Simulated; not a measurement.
# SiC (P6_3mc): P_Si, q = −1, part 2 of 2

Aim: the structure, spin and electronic states of P_Si in SiC (P6_3mc) with charge −1. The model is a cell of 108 host atoms with 1 Si taken out and 1 P put in.

Plane-wave PAW DFT, r2SCAN; relaxation and single points of a defect supercell at fixed charge in a uniform background.

So far: Starting point; Geometry, r2SCAN.

## Step 3: Levels and charges at this geometry

Level of this step: plane-wave PAW DFT, r2SCAN; single point of a charged defect supercell on the structure relaxed with r2SCAN; PAW set soft_1.

Defect states can disperse in a cell of this size, so the energy is taken again at a 2×2×2 shifted mesh, on the relaxed structure. This run also reports how far each state near the gap is spread.

The sampling is now a 2×2×2 shifted mesh.

Contents of qm1.point/input.yaml:

```yaml
crystal:
  checkpoint: "../qm1.relax.run"
  host: checkpoint
total_charge: -1
basis:
  ecutwfc: 500
  xc_grid: 2
hamiltonian:
  xc: r2scan
  pseudopotentials: { kind: paw, paw: { folder: soft_1 } }
kpoints:
  mp_grid: { grid: [2, 2, 2], shift: [0.5, 0.5, 0.5] }
scf:
  occupations: { method: fermi_dirac, width: 0.01 }
  max_iter: 60
output:
  forces: true
  eigenvalues: true
  charged_corrections:
    epsilon: [7.09, 7.09, 7.35]
    static_epsilon: [10.43, 10.43, 10.95]
    defect_position: [0.666667, 0.666667, 0.499722]
  eigenstates: { localisation: true }
  populations: true
  band_densities: [{ bands: [v1, v1] }, { bands: [c1, c1] }]
  write_density: true
  write_potential: true
  volumetric_format: npy
  elf: true
checkpoint:
  read: "../qm1.relax.run"
  write: "../qm1.point.run"
  compress: false
  write_wavefunctions: false
  write_every: 100000
```

Command:

```
> dft run input.yaml --threads 4 --pin off --max-ram 15073MiB --backend cpu --events-out ev --progress --plain --runs-dir out
```

Numbers of over 12 decimals in the logs are rounded to 6 here.

The log of the run:

```text
[...]
crystal.checkpoint: the structure is that of <dir>, a `relax` run, at its step 10: its result, under r2scan at a charge of -1 e; 108 atoms read, 0 with a starting moment; crystal.structure_sha256 for this input is
[...]
Crystal: 108 atoms, lattice volume = 1116.095 Å³
Basis set: ecut = 500 eV, 28399 PW (Γ), exchange–correlation on 144×144×240 points (8 copies of the dense FFT grid, shifted against one another)
Bands: 325, of which v1, the nominal top of the filled ones, is band 217 counted from 1 (216 counted from 0)
Symmetry: 1 space group operations
[...]
k-points: 4 of 8 (time reversal used)
[...]
Stability of the state it starts from, as read at its close in the unpolarized treatment: not read negative (Ritz values of 1 − χ₀K, real part plus size of imaginary part, from 0.94 to 1.4, by its mixing steps under no symmetry)
[...]
SCF iter  10: F=-48237.597510 eV  HF=-48237.597510 eV  |F-HF|=1.59e-8  |Δ(HF+E_count)|=   2.02e-8  Δρ=6.75e-7  dr2=2.19e-8  dr2_τ=6.32e-10  ethr=2.30e-11  ⟨swp⟩=14.2  Hψ=8966  notcnv=0
SCF 1 converged in 10 iterations: F = -48237.597510 eV  dr2 = 2.19e-8
[...]
SCF converged after 10 iterations
Free energy (F): -48237.597510 eV
[...]
Internal energy: -48237.588145 eV  (E = F + TS)
E sigma→0 (E₀):  -48237.592828 eV
Entropy (-TS):   -0.009365 eV (-0.087 meV/atom)
Fermi energy:    12.130055 eV
[...]
--- Forces (eV/Å), atoms counted from 1 ---
  atom   1  Si     0.01779146    -0.01760177     0.02734729
  atom   2  Si    -0.03018765     0.02131853     0.02494341
  [... 26 atoms left out ...]
  atom  29  Si    -0.04977718    -0.01843741     0.00055552
  [... 20 atoms left out ...]
  atom  50  Si    -0.03307822     0.00139389     0.04203221
  [... 2 atoms left out ...]
  atom  53  Si     0.15519516    -0.13046074     0.17401866
  [... 5 atoms left out ...]
  atom  59  C     -0.11564135     0.07004366    -0.13006089
  [... 3 atoms left out ...]
  atom  63  Si     0.04501683    -0.00864533     0.04694328
  [... 7 atoms left out ...]
  atom  71  C      0.00674937     0.08268592    -0.06980340
  [... 17 atoms left out ...]
  atom  89  Si    -0.04273359    -0.03236097     0.00685904
  [... 11 atoms left out ...]
  atom 101  P      0.15713646    -0.16671575     0.19442567
  [... 2 atoms left out ...]
  atom 104  C      0.08579327    -0.25194895    -0.00307949
  [... 2 atoms left out ...]
  atom 107  C     -0.07288251     0.16114306    -0.06249594
  [... 1 atom left out ...]
  max |Σ_I F_I| component: 8.36e-2 eV/Å
[...]
F Makov-Payne    = n/a  (the rows are of the electrons' constant alone; dft place-levels tells what screens the charge)
[...]
--- Band table (eV) ---
[...]
[... further k-points left out ...]
--- Löwdin populations: 108 sites ---
  site symbol       q [e]
     0     Si      2.9431
     1     Si      2.9424
  [... 26 atoms left out ...]
    28     Si      2.9695
  [... 20 atoms left out ...]
    49     Si      2.9504
  [... 2 atoms left out ...]
    52     Si      2.9778
  [... 5 atoms left out ...]
    58      C      4.9237
  [... 3 atoms left out ...]
    62     Si      2.9751
  [... 7 atoms left out ...]
    70      C      4.9241
  [... 17 atoms left out ...]
    88     Si      2.9694
  [... 11 atoms left out ...]
   100      P      3.7454
  [... 2 atoms left out ...]
   103      C      4.9328
  [... 2 atoms left out ...]
   106      C      4.9245
  [... 1 atom left out ...]
  spilling = 0.010830 (of n_electrons = 434.000000)
--- Band densities, each state counted as filled ---
  window                                       electrons  max residual (eV)  cut levels
  bands: [v1, v1]                               2.000000             4.1e-9           0
  bands: [c1, c1]                               2.000000             3.2e-5           0
```

The job ended after 3.2 min (4 threads of Arm Neoverse V2, shared host; peak memory 8.1 GiB).

In the SCF lines HF is the Harris–Foulkes energy and dr2 the Hartree energy of the density residual, in eV; the loop may stop once dr2 is under the threshold and the program's other checks hold. Hψ counts applications of the Hamiltonian.

Under r2SCAN at a 2×2×2 shifted mesh the largest force component on this structure is 0.25 eV/Å, so it isn't at rest in these settings.

From eigenstates.tsv, first k-point; energies on the run's zero. The participation number counts the atoms that a state is spread over, of 108; bands count from 0.

| spin | band | energy (eV) | occupation | participation | largest share on | share |
| --- | --- | --- | --- | --- | --- | --- |
| both | 211 | 8.758 | 2.00 | 71.5 | C44 | 0.03 |
| both | 212 | 8.871 | 2.00 | 78.6 | C9 | 0.02 |
| both | 213 | 8.926 | 2.00 | 78.4 | C94 | 0.02 |
| both | 214 | 9.012 | 2.00 | 72.7 | C91 | 0.02 |
| both | 215 | 9.138 | 2.00 | 79.9 | C12 | 0.02 |
| both | 216 | 12.121 | 1.43 | 90.3 | P101 | 0.02 |
| both | 217 | 12.235 | 0.00 | 99.5 | P101 | 0.02 |
| both | 218 | 12.471 | 0.00 | 88.8 | Si64 | 0.02 |
| both | 219 | 12.504 | 0.00 | 95.8 | P101 | 0.02 |
| both | 220 | 12.793 | 0.00 | 103.1 | P101 | 0.02 |
| both | 221 | 13.240 | 0.00 | 91.5 | P101 | 0.03 |

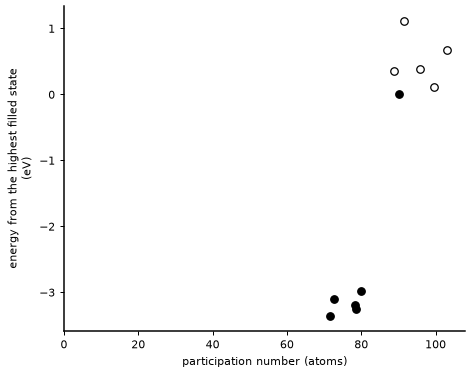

States next to the filling edge at the first k-point: energy against spread. Filled marks are occupied, open marks empty.

Löwdin populations of the atoms near the centre, and their excess over far atoms of the same element, which can also hold differences between inequivalent host sites (the log counts sites from 0):

| atom | distance from the centre (Å) | electrons | excess |
| --- | --- | --- | --- |
| P101 | 0.02 | 3.745 | - |
| C59 | 1.82 | 4.924 | -0.059 |
| C104 | 1.83 | 4.933 | -0.050 |
| C107 | 1.83 | 4.924 | -0.058 |
| C71 | 1.84 | 4.924 | -0.059 |
| Si50 | 3.06 | 2.950 | -0.004 |
| Si89 | 3.07 | 2.969 | 0.015 |
| Si53 | 3.07 | 2.978 | 0.024 |

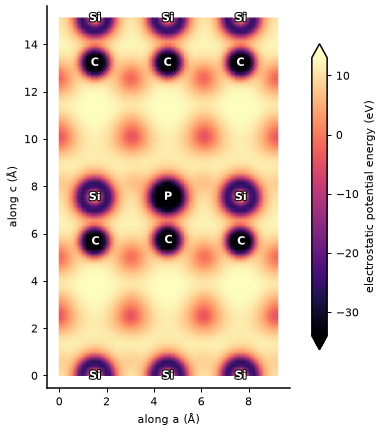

Electrostatic potential energy in the ac plane at fractional y = 0.667, through the centre, with atoms of Si and C and P within 0.45 Å of it. With pseudopotentials it is smooth inside the atoms' cores, unlike the true potential.

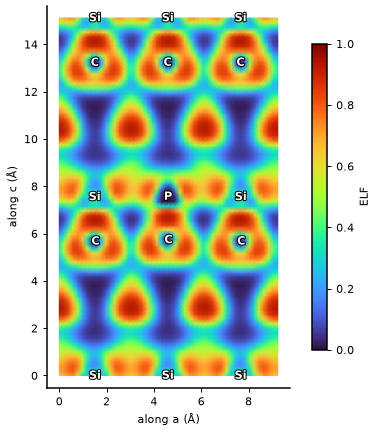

ELF in the ac plane at fractional y = 0.667, through the centre, with atoms of Si and C and P within 0.45 Å of it. It is the smooth field of the valence electrons, not physical close to the nuclei.

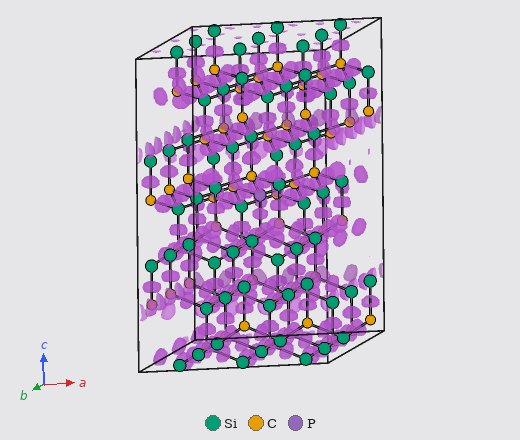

Surface of ELF = 0.85.

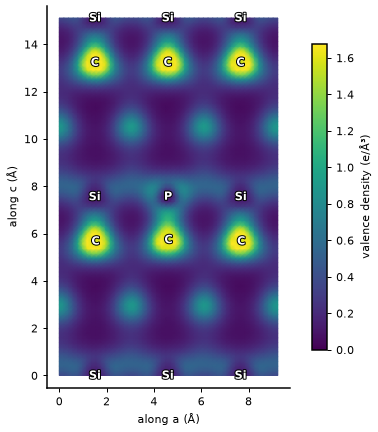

Valence density in the ac plane at fractional y = 0.667, through the centre, with atoms of Si and C and P within 0.45 Å of it. It is the smooth field of the valence electrons, not physical close to the nuclei.

From the caveats of place-levels on the r2SCAN run of this state at a 2×2×2 shifted mesh, each cut to its opening words:

- charge −1: it parts from the run at its places by a charge that spreads by about 3.6 Å along one vector (1.4 Å or more is wide), by its potential at epsilon [7.09, 7.09, [...]
- charge −1: a band-filling correction moves a carrier to the host's band edge, which changes its energy by -0.397 eV
- charge −1: its alignment with the host at atomic sites is doubtful: the mean over the far sites moves by -0.1400 eV from their farther parts to their nearer, more than [...]
- charge −1: the host's ions (past the first shell or, of a walk that freed a part, those that it held) aren't shown at rest: they stand up to 0.054 Å off their sites, 0.38 [...]
- charge −1: its sublattices stand up to 0.0427 Å off the host's, which by the two runs' forces adds about +0.07 eV to its energy against the host's, and moves the band [...]
- charge −1: its displacements don't fall off away from the defect: farther atoms stand 0.016 Å off the host's places

## Step 4: Results

* charge: −1
* total moment: none, the run has no spin polarisation
* energy gained in the first finished relaxation of this state as set up: 3.52 eV, from the randomly displaced start
* largest displacement from the ideal sites: 0.08 Å
* neighbours of P101: C 1.82, C 1.83, C 1.83, C 1.84, Si 3.08, Si 3.08, Si 3.08, Si 3.08, Si 3.08, Si 3.09, Si 3.09, Si 3.09, Si 3.09, Si 3.10 Å
* move of P101 off its site: 0.02 Å
* states at the filling edge: filled in part

What this shows: At charge −1 the cell relaxes by 3.52 eV from its start (a figure that depends in part on that start) in its first finished relaxation; after the last one (r2SCAN) atoms stand up to 0.08 Å from the ideal sites. place-levels (r2SCAN) holds charge −1 at 0 μB (lowest) and 2 μB (0.02 eV over the lowest), and puts (0/−1) at 2.42 eV (with band filling) above the valence top, with a gap of 2.37 eV. The energy fell by 3.523 eV from the randomly displaced start; against the sites as typed, C104 ends farthest off, by 0.08 Å, once the mean shift is taken out. Against a neutral run at the same places, place-levels reads the difference in charge as wide (3.56 Å where it is widest against the cell, wide from 1.39 Å); the carrier so read can be that of either run. Under r2SCAN at a 2×2×2 shifted mesh, some levels at the filling edge are filled in part, under a smearing of 0.01 eV. Under r2SCAN at a 2×2×2 shifted mesh, the place-levels run that reads this state adds a band-filling term of -0.40 eV, which it does where it finds carriers beyond a band edge of the host. Limits: r2SCAN makes the gap too small and tends to spread out bound carriers; force components of up to 0.25 eV/Å remain in a run at the final settings.

[Logs are printed without paths, hosts, clocks, repeated set-up lines and the standing remarks that a program may print on its own settings, such as how far it seeks lower states.]

[Hosts, paths, dates, database ids (printed as entryN), source tags and the programs' standing remarks are cut or masked in the printed files.]

[A defect's name tells the site on which it was built; relaxed atoms can leave that site.]

[For some hosts the program warned that the k-mesh of the response run may be too coarse for force constants and the static dielectric constant; such warnings are not shown here.]
